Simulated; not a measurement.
# TmO4: from a guess to a relaxed structure

Where does this trial cell of TmO4 go when cell and atoms are let free?

Program: an electronic-structure code. Level of theory: DFT PBE, scalar-relativistic, plane waves, PAW; 4f electrons in the core of a trivalent norm-conserving potential. These are calculated values, not measurements.

## Step 1: The system as given

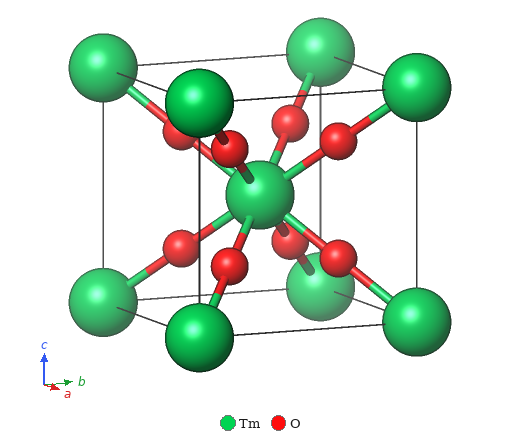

Start, viewed slightly off an axis; thulium green, oxygen red. Atoms on the faces are drawn again on the opposite ones. The cell drawn here is the conventional one.

Structure file:

```
Tm O
1.0
    -2.44984    2.44984    2.44984
     2.44984   -2.44984    2.44984
     2.44984    2.44984   -2.44984
Tm O
1 4
Direct
  0.00000 0.00000 0.00000
  0.00000 0.00000 0.50000
  0.00000 0.50000 0.00000
  0.50000 0.00000 0.00000
  0.50000 0.50000 0.50000
```

A structure generator made this guess: species swapped into a database cell of MnGa4 (Im-3m, No. 229), with Tm on the Mn sites and O on the Ga sites. The dimensions are guesses.

## Step 2: A first look at the guess

File input.yaml:

```yaml
crystal:
  lattice:
    - [-2.4498353, 2.4498353, 2.4498353]
    - [2.4498353, -2.4498353, 2.4498353]
    - [2.4498353, 2.4498353, -2.4498353]
  atoms:
    - { symbol: Tm, position: [0.0, 0.0, 0.0] }
    - { symbol: O, position: [0.0, 0.0, 0.5] }
    - { symbol: O, position: [0.0, 0.5, 0.0] }
    - { symbol: O, position: [0.5, 0.0, 0.0] }
    - { symbol: O, position: [0.5, 0.5, 0.5] }
basis:
  ecutwfc: 690
kpoints:
  mp_grid: { grid: [6, 6, 6] }
hamiltonian:
  xc: pbe
  pseudopotentials:
    kind: paw
    paw: { Tm: "pseudopotentials/pbe/nc/lanthanide_3plus/Tm.nc.paw" }
scf:
  occupations: { method: gaussian, width: 0.1 }
  lower_state_search: "off"
output:
  forces: true
  stress: true
  eigenvalues: true
```

Command:

```sh
dft run input.yaml --threads 1 --pin off --max-ram 2560MiB --backend cpu --events-out ev --progress --plain --runs-dir out
```

The log of the run, shortened:

```text
Warning: RAYON_NUM_THREADS=1 ignored (pool sized by the plan → 1); use --threads N
Tm: read from a norm-conserving record beside PAW files; such a site has no one-centre terms, and under a hybrid no exact exchange with its core (scaled_semilocal), whatever hamiltonian.pseudopotentials.frozen_core_exchange says
[...]
Pseudopotentials: kind: paw
Pseudopotential: Tm, nc, valence charge 11, recommended cutoff 680.284656 eV (normal), <dir>
Pseudopotential: O, paw, valence charge 6, recommended cutoff 420 eV (normal), O.paw
Functional definition: PBE
[...]
Crystal: 5 atoms, lattice volume = 58.813 Å³
Basis set: ecut = 690 eV, 2491 PW (Γ), exchange–correlation on 80×80×80 points (8 copies of the dense FFT grid, shifted against one another)
Bands: 23, of which v1, the nominal top of the filled ones, is band 18 counted from 1 (17 counted from 0)
Symmetry: 48 space group operations
Space group: Im-3m (ITA 229), of the structure as read, at distance tolerance 3.9e-5 Å
k-points: 16 of 216
[...]
SCF iter   1: F=—  HF=-3512.173219 eV  |F-HF|=—  |Δ(HF+E_count)|=         —  Δρ=9.79e-2  dr2=5.54e0  ethr=3.10e-3  ⟨swp⟩=5.1  Hψ=1633  notcnv=0
[...]
SCF iter   9: F=-3509.823687 eV  HF=-3509.823687 eV  |F-HF|=7.42e-9  |Δ(HF+E_count)|=   4.68e-7  Δρ=2.43e-6  dr2=3.39e-9  ethr=2.86e-10  ⟨swp⟩=8.7  Hψ=1656  notcnv=0
[...]
SCF converged after 9 iterations
Free energy (F): -3509.823687 eV
[...]
E sigma→0 (E₀):  -3509.806824 eV
Entropy (-TS):   -0.033726 eV (-6.745 meV/atom)
Fermi energy:    5.374934 eV
[...]
--- Forces (eV/Å), atoms counted from 1 ---
  atom   1  Tm    -0.00000000     0.00000000    -0.00000000
  atom   2  O      0.00000000    -0.00000000    -0.00000000
  atom   3  O      0.00000000    -0.00000000     0.00000000
  atom   4  O      0.00000000    -0.00000000    -0.00000000
  atom   5  O      0.00000000     0.00000000     0.00000000
[...]
--- Stress (GPa, compression-positive) ---
       20.841377       0.000000       0.000000
        0.000000      20.841377      -0.000000
        0.000000      -0.000000      20.841377
  P = ⅓ Tr σ = 20.8414 GPa (208.414 kbar)
--- Band table (eV; the first three rows and the last of 16) ---
  k-point 0: bands = ["-42.2009", "-15.6422", "-15.6422", "-15.6422", "-12.4895", "-10.7855", "-10.7855", "-10.7855", "2.4545", "2.4545", "2.4545", "3.6555", "3.6555", "3.6555", "5.4941", "5.6822", "5.6822", "5.6822", "6.5568", "6.5568", "12.0713", "12.0713", "14.8584"]
[...]
```

Run time: 3.6 s. Hardware: 1 thread of Intel Xeon at 2.70GHz, shared host; peak memory 0.36 GiB.

From the probe: pressure 20.8 GPa, largest force 0.00 eV/Å, gap on this mesh none (metal). A guess like this is first relaxed loosely on the coarse mesh.

## Step 3: A loose first relaxation

Edit input.yaml of step 2 so:

```diff
@@ -27 +27,6 @@
   eigenvalues: true
+relax:
+  adjacent_minimum: "off"
+  f_tol: 0.04
+  max_steps: 70
+  cell: { stress_tol: 0.4 }
```

Command:

```sh
dft run input.yaml --threads 1 --pin off --max-ram 2560MiB --backend cpu --events-out ev --progress --plain --runs-dir out
```

The log of the run:

```text
Warning: RAYON_NUM_THREADS=1 ignored (pool sized by the plan → 1); use --threads N
Tm: read from a norm-conserving record beside PAW files; such a site has no one-centre terms, and under a hybrid no exact exchange with its core (scaled_semilocal), whatever hamiltonian.pseudopotentials.frozen_core_exchange says
Engine: dft, x86_64-unknown-linux-gnu
[... 4 set-up lines as earlier in the session ...]
  parameter kappa = 0.804
  parameter beta = 0.06672455060314922
  exchange = pbe_x(kappa = kappa, mu = beta*pi^2/3)
  correlation = pbe_c(beta = beta)
Crystal: 5 atoms, lattice volume = 58.813 Å³
Basis set: ecut = 690 eV, 2491 PW (Γ), exchange–correlation on 80×80×80 points (8 copies of the dense FFT grid, shifted against one another)
Bands: 23, of which v1, the nominal top of the filled ones, is band 18 counted from 1 (17 counted from 0)
[... 2 set-up lines as earlier in the session ...]
k-points: 16 of 216
Non-local potential: Tm, projectors of the file, l = 0: 2, l = 1: 2, l = 2: 2, l = 3: 1
Non-local potential: O, projectors of the file, l = 0: 2, l = 1: 2, l = 2: 1
PAW form: soft (Blöchl's): semilocal exchange-correlation on the pseudo side does not see the compensation charge
PAW one-centre angular grid: O, 110 points (default); XC on 64 Gauss nodes
Initial density: superposition of atomic densities (chi_scale 0.1, normalization cell, long waves kept (reshape's long-wave potential 0.00 eV rms))
Initial wavefunctions: pseudopotential atomic-orbital guess
Functional: x = pbe(κ = 0.804, μ = 0.2195149727645171), c = pbe(β = 0.06672455060314922)
SCF iter   1: F=—  HF=-3512.173219 eV  |F-HF|=—  |Δ(HF+E_count)|=         —  Δρ=9.79e-2  dr2=5.54e0  ethr=3.10e-3  ⟨swp⟩=5.1  Hψ=1633  notcnv=0
preconditioner: auto → Kerker (q_TF=auto, 2.502 Å⁻¹)  [metal: Δε(μ)=0.028 eV  Ē_g=14.356 eV  σ=0.100 eV  W_gap=0.16  n_scr=12 (ndim 8)  ℏωp=27.8 eV  f_vac=0.000  D(μ)=4.72/eV (n_scr^D=54)]
SCF iter   2: F=—  HF=-3510.742511 eV  |F-HF|=—  |Δ(HF+E_count)|=    1.43e0  Δρ=5.16e-2  dr2=2.07e0  ethr=3.10e-3  ⟨swp⟩=2.6  Hψ=776  notcnv=0  defer=9
SCF iter   3: F=—  HF=-3509.851107 eV  |F-HF|=—  |Δ(HF+E_count)|=   8.91e-1  Δρ=1.58e-2  dr2=1.76e-1  ethr=3.10e-3  ⟨swp⟩=2.9  Hψ=746  notcnv=0  defer=9
SCF iter   4: F=—  HF=-3509.813197 eV  |F-HF|=—  |Δ(HF+E_count)|=   3.79e-2  Δρ=6.17e-3  dr2=2.79e-2  ethr=5.02e-4  ⟨swp⟩=2.4  Hψ=550  notcnv=0  defer=8
SCF iter   5: F=—  HF=-3509.821163 eV  |F-HF|=—  |Δ(HF+E_count)|=   7.97e-3  Δρ=1.83e-3  dr2=1.27e-3  ethr=7.96e-5  ⟨swp⟩=2.2  Hψ=627  notcnv=0  defer=8
SCF iter   6: F=—  HF=-3509.823632 eV  |F-HF|=—  |Δ(HF+E_count)|=   2.47e-3  Δρ=8.19e-4  dr2=8.17e-5  ethr=3.62e-6  ⟨swp⟩=2.0  Hψ=612  notcnv=0  defer=8
SCF iter   7: F=—  HF=-3509.823675 eV  |F-HF|=—  |Δ(HF+E_count)|=   4.27e-5  Δρ=1.15e-4  dr2=3.62e-6  ethr=2.33e-7  ⟨swp⟩=2.5  Hψ=585  notcnv=0  defer=8
SCF iter   8: F=—  HF=-3509.823687 eV  |F-HF|=—  |Δ(HF+E_count)|=   1.16e-5  Δρ=1.96e-5  dr2=1.13e-7  ethr=1.03e-8  ⟨swp⟩=2.1  Hψ=581  notcnv=0  defer=8
SCF iter   9: F=-3509.823687 eV  HF=-3509.823687 eV  |F-HF|=7.39e-9  |Δ(HF+E_count)|=   4.67e-7  Δρ=2.43e-6  dr2=3.38e-9  ethr=2.86e-10  ⟨swp⟩=8.7  Hψ=1656  notcnv=0
SCF 1 converged in 9 iterations: F = -3509.823687 eV  dr2 = 3.38e-9
relax step   1: F+E_penalty+E_count = -3509.82368708 eV  Δ(F+E_penalty+E_count) = +0.000e0 eV  max|allowed force component| = 3.997e-29 eV/Å  Δτ_max = 0.0000 Å  P = +20.841 GPa  Ω = 58.813 Å³  (9 SCF iters, dr2 threshold 1.00e-7 eV, accepted)
Crystal: 5 atoms, lattice volume = 66.240 Å³
Basis set: ecut = 690 eV, 2731 PW (Γ), exchange–correlation on 80×80×80 points (8 copies of the dense FFT grid, shifted against one another)
Initial density: handed on by an earlier stage of this run
Initial wavefunctions: those handed on with the density
iter 1 solved again at ethr=4.44e-4 eV; its pass at ethr=3.10e-3 eV (dr2=1.55e-1 eV) is discarded
SCF iter   1: F=—  HF=-3510.382677 eV  |F-HF|=—  |Δ(HF+E_count)|=         —  Δρ=1.22e-2  dr2=1.54e-1  ethr=4.44e-4  ⟨swp⟩=1.0  Hψ=2085  notcnv=0
preconditioner: auto → LDOS  [metal: Δε(μ)=0.010 eV  Ē_g=14.084 eV  σ=0.100 eV  W_gap=0.06  n_scr=12 (ndim 8)  ℏωp=26.2 eV  f_vac=0.098  D(μ)=8.31/eV (n_scr^D=134)  β→1.0]
SCF iter   2: F=—  HF=-3510.318862 eV  |F-HF|=—  |Δ(HF+E_count)|=   6.38e-2  Δρ=7.13e-3  dr2=1.16e-2  ethr=4.39e-4  ⟨swp⟩=3.2  Hψ=706  notcnv=0
SCF iter   3: F=—  HF=-3510.318031 eV  |F-HF|=—  |Δ(HF+E_count)|=   8.31e-4  Δρ=2.06e-3  dr2=1.36e-3  ethr=3.32e-5  ⟨swp⟩=2.6  Hψ=646  notcnv=0
SCF iter   4: F=—  HF=-3510.317614 eV  |F-HF|=—  |Δ(HF+E_count)|=   4.17e-4  Δρ=2.34e-4  dr2=3.08e-5  ethr=3.87e-6  ⟨swp⟩=2.8  Hψ=630  notcnv=0
SCF iter   5: F=—  HF=-3510.317623 eV  |F-HF|=—  |Δ(HF+E_count)|=   9.07e-6  Δρ=3.92e-5  dr2=6.50e-7  ethr=8.81e-8  ⟨swp⟩=2.2  Hψ=549  notcnv=0
SCF iter   6: F=-3510.317623 eV  HF=-3510.317623 eV  |F-HF|=2.85e-10  |Δ(HF+E_count)|=   2.84e-8  Δρ=6.55e-6  dr2=9.41e-9  ethr=1.43e-9  ⟨swp⟩=6.7  Hψ=1591  notcnv=0
SCF 2 converged in 6 iterations: F = -3510.317623 eV  dr2 = 9.41e-9
relax step   2: F+E_penalty+E_count = -3510.31762341 eV  Δ(F+E_penalty+E_count) = -4.939e-1 eV  max|allowed force component| = 9.729e-30 eV/Å  Δτ_max = 0.0000 Å  P = +2.508 GPa  Ω = 66.240 Å³  energy of the carried Pulay correction = -7.238e-3 eV  (6 SCF iters, dr2 threshold 5.00e-7 eV, accepted)
Crystal: 5 atoms, lattice volume = 67.404 Å³
Basis set: ecut = 690 eV, 2779 PW (Γ), exchange–correlation on 80×80×80 points (8 copies of the dense FFT grid, shifted against one another)
iter 1 solved again at ethr=9.04e-6 eV; its pass at ethr=3.10e-3 eV (dr2=3.16e-3 eV) is discarded
SCF iter   1: F=—  HF=-3510.328629 eV  |F-HF|=—  |Δ(HF+E_count)|=         —  Δρ=1.75e-3  dr2=3.13e-3  ethr=9.04e-6  ⟨swp⟩=1.0  Hψ=1994  notcnv=0
preconditioner: auto → LDOS  [metal: Δε(μ)=0.043 eV  Ē_g=14.022 eV  σ=0.100 eV  W_gap=0.23  n_scr=12 (ndim 8)  ℏωp=26.0 eV  f_vac=0.074  D(μ)=8.00/eV (n_scr^D=134)  β→1.0]
SCF iter   2: F=—  HF=-3510.327271 eV  |F-HF|=—  |Δ(HF+E_count)|=   1.36e-3  Δρ=9.07e-4  dr2=1.76e-4  ethr=8.94e-6  ⟨swp⟩=2.7  Hψ=685  notcnv=0
SCF iter   3: F=—  HF=-3510.327266 eV  |F-HF|=—  |Δ(HF+E_count)|=   5.05e-6  Δρ=2.36e-4  dr2=2.05e-5  ethr=5.04e-7  ⟨swp⟩=2.5  Hψ=619  notcnv=0
SCF iter   4: F=—  HF=-3510.327260 eV  |F-HF|=—  |Δ(HF+E_count)|=   6.07e-6  Δρ=3.50e-5  dr2=5.77e-7  ethr=5.86e-8  ⟨swp⟩=2.7  Hψ=611  notcnv=0
SCF iter   5: F=-3510.327260 eV  HF=-3510.327260 eV  |F-HF|=7.16e-9  |Δ(HF+E_count)|=   2.26e-7  Δρ=5.08e-6  dr2=1.36e-8  ethr=1.43e-9  ⟨swp⟩=5.2  Hψ=1475  notcnv=0
SCF 3 converged in 5 iterations: F = -3510.327260 eV  dr2 = 1.36e-8
relax step   3: F+E_penalty+E_count = -3510.32726034 eV  Δ(F+E_penalty+E_count) = -9.637e-3 eV  max|allowed force component| = 5.496e-30 eV/Å  Δτ_max = 0.0000 Å  P = +0.466 GPa  Ω = 67.404 Å³  energy of the carried Pulay correction = -8.296e-3 eV  (5 SCF iters, dr2 threshold 5.00e-7 eV, accepted)
Crystal: 5 atoms, lattice volume = 67.675 Å³
iter 1 solved again at ethr=5.88e-7 eV; its pass at ethr=3.10e-3 eV (dr2=2.06e-4 eV) is discarded
SCF iter   1: F=—  HF=-3510.327497 eV  |F-HF|=—  |Δ(HF+E_count)|=         —  Δρ=4.02e-4  dr2=1.64e-4  ethr=5.88e-7  ⟨swp⟩=2.4  Hψ=1893  notcnv=0
preconditioner: auto → LDOS  [metal: Δε(μ)=0.047 eV  Ē_g=14.002 eV  σ=0.100 eV  W_gap=0.25  n_scr=12 (ndim 8)  ℏωp=25.9 eV  f_vac=0.073  D(μ)=7.96/eV (n_scr^D=134)  β→1.0]
SCF iter   2: F=—  HF=-3510.327423 eV  |F-HF|=—  |Δ(HF+E_count)|=   7.44e-5  Δρ=2.05e-4  dr2=9.03e-6  ethr=4.69e-7  ⟨swp⟩=2.6  Hψ=695  notcnv=0
SCF iter   3: F=—  HF=-3510.327423 eV  |F-HF|=—  |Δ(HF+E_count)|=   1.53e-7  Δρ=5.29e-5  dr2=1.05e-6  ethr=1.43e-9  ⟨swp⟩=6.9  Hψ=1718  notcnv=0
SCF iter   4: F=-3510.327423 eV  HF=-3510.327423 eV  |F-HF|=4.82e-9  |Δ(HF+E_count)|=   3.06e-7  Δρ=8.26e-6  dr2=3.04e-8  ethr=1.43e-9  ⟨swp⟩=4.9  Hψ=1486  notcnv=0
SCF 4 converged in 4 iterations: F = -3510.327423 eV  dr2 = 3.04e-8
relax step   4: F+E_penalty+E_count = -3510.32742286 eV  Δ(F+E_penalty+E_count) = -1.625e-4 eV  max|allowed force component| = 3.787e-29 eV/Å  Δτ_max = 0.0000 Å  P = +0.015 GPa  Ω = 67.675 Å³  energy of the carried Pulay correction = -8.539e-3 eV  (4 SCF iters, dr2 threshold 5.00e-7 eV, accepted)
Initial wavefunctions: pseudopotential atomic-orbital guess (no wavefunctions were taken with the density)
iter 1 solved again at ethr=2.05e-7 eV; its pass at ethr=3.10e-3 eV (dr2=7.17e-5 eV) is discarded
SCF iter   1: F=—  HF=-3510.344035 eV  |F-HF|=—  |Δ(HF+E_count)|=         —  Δρ=6.84e-4  dr2=1.87e-5  ethr=2.05e-7  ⟨swp⟩=2.6  Hψ=2415  notcnv=0
preconditioner: auto → LDOS  [metal: Δε(μ)=0.048 eV  Ē_g=14.002 eV  σ=0.100 eV  W_gap=0.26  n_scr=12 (ndim 8)  ℏωp=25.9 eV  f_vac=0.073  D(μ)=7.94/eV (n_scr^D=134)  β→1.0]
SCF iter   2: F=—  HF=-3510.345062 eV  |F-HF|=—  |Δ(HF+E_count)|=   1.03e-3  Δρ=2.03e-5  dr2=4.19e-8  ethr=5.34e-8  ⟨swp⟩=2.6  Hψ=603  notcnv=0
SCF iter   3: F=—  HF=-3510.345063 eV  |F-HF|=—  |Δ(HF+E_count)|=   1.31e-6  Δρ=1.91e-6  dr2=1.61e-9  ethr=9.14e-12  ⟨swp⟩=7.3  Hψ=1709  notcnv=0
SCF iter   4: F=-3510.345063 eV  HF=-3510.345063 eV  |F-HF|=7.28e-12  |Δ(HF+E_count)|=  2.29e-10  Δρ=6.86e-7  dr2=9.73e-11  ethr=4.59e-12  ⟨swp⟩=2.0  Hψ=1326  notcnv=0
SCF 5 converged in 4 iterations: F = -3510.345063 eV  dr2 = 9.73e-11
relax step   5: F+E_penalty+E_count = -3510.34506337 eV  Δ(F+E_penalty+E_count) = -1.764e-2 eV  max|allowed force component| = 4.754e-29 eV/Å  Δτ_max = 0.0000 Å  P = +0.376 GPa  Ω = 67.675 Å³  stress off target by 3.76e-1 GPa  SCF on the basis re-selected at this cell (its energy is not comparable with the rows above)  (4 SCF iters)
basis re-selected at this cell: Δ(F+E_penalty+E_count) = -1.764e-2 eV, ΔP = +0.361 GPa vs the last step (what re-selecting the basis moved, of the pressure what is left beyond the Pulay correction that the steps carried, after the strain that the cell walked since its last selection, with what the two solves' SCF thresholds leave and, on support functions, any second-order correction that the steps lacked; it is no measure of the basis error at this ecutwfc). This SCF's stress stands 3.76e-1 GPa from its target on what of the cell is left free (relax.cell.stress_tol is 4.00e-1 GPa) and its largest allowed force component is 4.75e-29 eV/Å (relax.f_tol is 4.00e-2 eV/Å): within both
SCF converged after 4 iterations
Free energy (F): -3510.345063 eV
Harris-Foulkes:  -3510.345063 eV  (|F-HF|=7.28e-12)
Internal energy: -3510.305358 eV  (E = F + TS)
E sigma→0 (E₀):  -3510.325211 eV
Entropy (-TS):   -0.039705 eV (-7.941 meV/atom)
Fermi energy:    3.716565 eV
--- Per-component energies (eV) ---
  E_band       = -254.659374
  E_kinetic    = 991.947120
  E_local      = -2064.822895  (includes V_loc(G=0)·N_el)
  E_nonlocal   = 178.098858
  E_hartree    = 677.337192
  E_xc         = -605.494058
  E_vxc        = -578.007420  (∫ρ·V_xc dr)
  E_paw        = -627.139411  (= ΣΔE_a)
  E_vpaw       = -136.550610  (= ΣTr[D̂ρ^β])
  E_aug_tail   = 0.001104  (compensation charges beyond the density's cutoff)
  E_ewald      = -2060.233267
  E_smearing   = -0.039705  (= −TS)
  E_closure    = -0.000000  (closes the sum)
  Σ components = -3510.345063   (vs F -3510.345063, Δ=0.00e0)
--- Forces (eV/Å), atoms counted from 1 ---
  atom   1  Tm    -0.00000000     0.00000000     0.00000000
  atom   2  O      0.00000000     0.00000000    -0.00000000
  atom   3  O      0.00000000    -0.00000000     0.00000000
  atom   4  O      0.00000000    -0.00000000    -0.00000000
  atom   5  O      0.00000000     0.00000000     0.00000000
  max |Σ_I F_I| component: 1.54e-28 eV/Å
--- Stress (GPa, compression-positive) ---
        0.376131       0.000000       0.000000
        0.000000       0.376131      -0.000000
       -0.000000      -0.000000       0.376131
  P = ⅓ Tr σ = 0.3761 GPa (3.761 kbar)
--- Band table (eV; the first three rows and the last of 16) ---
  k-point 0: bands = ["-44.5822", "-17.6963", "-17.6963", "-17.6963", "-13.5094", "-12.1403", "-12.1403", "-12.1403", "1.3543", "1.3543", "1.3543", "1.9727", "1.9727", "1.9727", "3.8114", "3.9303", "3.9303", "3.9303", "4.7043", "4.7043", "10.3462", "10.3462", "12.3999"]
  k-point 1: bands = ["-44.5817", "-17.8279", "-17.7539", "-17.6947", "-13.2935", "-12.1553", "-12.0733", "-11.9747", "1.2801", "1.3901", "1.5775", "1.6374", "1.8823", "1.9921", "3.4470", "3.4821", "3.6936", "3.9402", "4.4739", "4.6103", "10.7612", "10.7881", "12.9129"]
  k-point 2: bands = ["-44.5807", "-18.0592", "-17.8625", "-17.6914", "-12.9495", "-12.1851", "-11.8622", "-11.6380", "0.6918", "1.4633", "1.4737", "1.4804", "2.0995", "2.1823", "2.6702", "3.0297", "3.1783", "3.8590", "4.0157", "4.4020", "11.6277", "11.8185", "13.9786"]
  k-point 15: bands = ["-44.5784", "-18.1378", "-18.1378", "-18.1378", "-11.6602", "-11.6602", "-11.6602", "-11.3020", "-0.2078", "-0.0631", "-0.0631", "0.6306", "0.6306", "0.6306", "3.7085", "3.7085", "3.7085", "4.3894", "4.3894", "4.3894", "13.4039", "13.4039", "17.5061"]
--- Relaxed structure (4 steps of the walk, 4 accepted, 1 SCFs on fresh bases) ---
  F+E_penalty+E_count = -3510.34506337 eV   max|allowed force component| = 4.754e-29 eV/Å   (the final SCF, on the basis selected at the relaxed cell)
  cell:  # Å, volume = 67.6751 Å³
    - [-2.567180101158364, 2.567180101158364, 2.567180101158364]
    - [2.567180101158364, -2.567180101158364, 2.567180101158364]
    - [2.567180101158364, 2.567180101158364, -2.567180101158364]
  atoms:
    - { symbol: Tm, position: [-2.4632596699106256e-34, 4.245192197080009e-34, 3.878323735603952e-34] }
    - { symbol: O, position: [0.0, 0.0, 0.49999999999999994] }
    - { symbol: O, position: [0.0, 0.49999999999999994, 0.0] }
    - { symbol: O, position: [0.49999999999999994, 0.0, 0.0] }
    - { symbol: O, position: [0.49999999999999994, 0.49999999999999994, 0.49999999999999994] }
```

Run time: 19 s. Hardware: 1 thread of Intel Xeon at 2.70GHz, shared host; peak memory 0.39 GiB.

Step by step:

| step | E - E(step 1) (eV/cell) | largest force component (eV/Å) | pressure (GPa) | volume (Å³) |
| --- | --- | --- | --- | --- |
| 1 | 0.0000 | 0.0000 | 20.84 | 58.81 |
| 2 | -0.4939 | 0.0000 | 2.51 | 66.24 |
| 3 | -0.5036 | 0.0000 | 0.47 | 67.40 |
| 4 | -0.5037 | 0.0000 | 0.02 | 67.68 |
| 5 | -0.5214 | 0.0000 | 0.38 | 67.68 |

Step 1 is the start. Step 5 repeats the geometry before it on a plane-wave basis chosen anew for that cell, so its energy need not be comparable with the rows above.

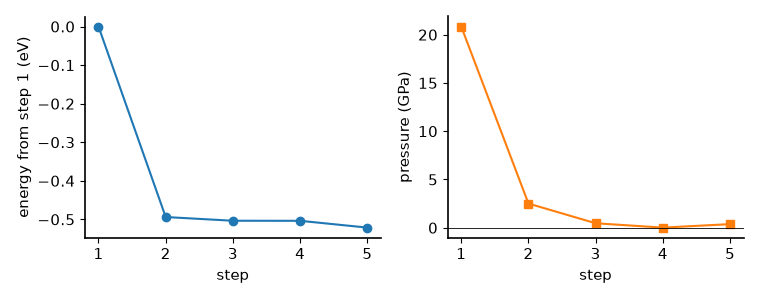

Energy and pressure along the relaxation.

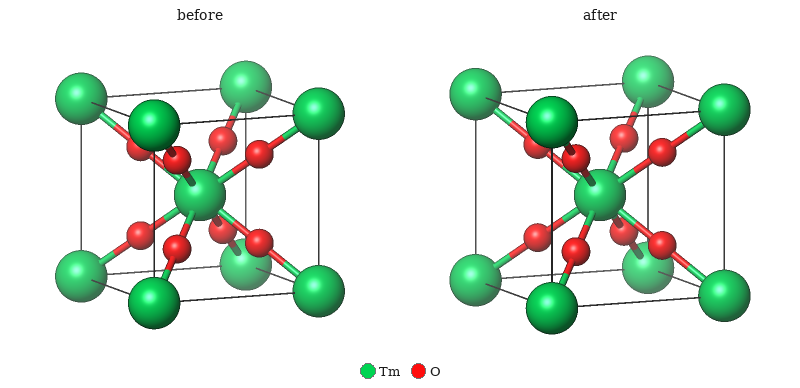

Before and after, at one scale.

Lengths and angles in the start's conventional setting:

|  | before | after | change |
| --- | --- | --- | --- |
| a (Å) | 4.900 | 5.134 | +4.8 % |
| b (Å) | 4.900 | 5.134 | +4.8 % |
| c (Å) | 4.900 | 5.134 | +4.8 % |
| volume (Å³/atom) | 11.76 | 13.54 | +15.1 % |
| shortest distance (Å) | 2.122 | 2.223 | +4.8 % |
| space group (0.01 Å) | Im-3m | Im-3m | same |

Forces and stress were held to the start's 48 operations: a distortion of lower symmetry was not tested.

(Continued in part 2 of 2.)
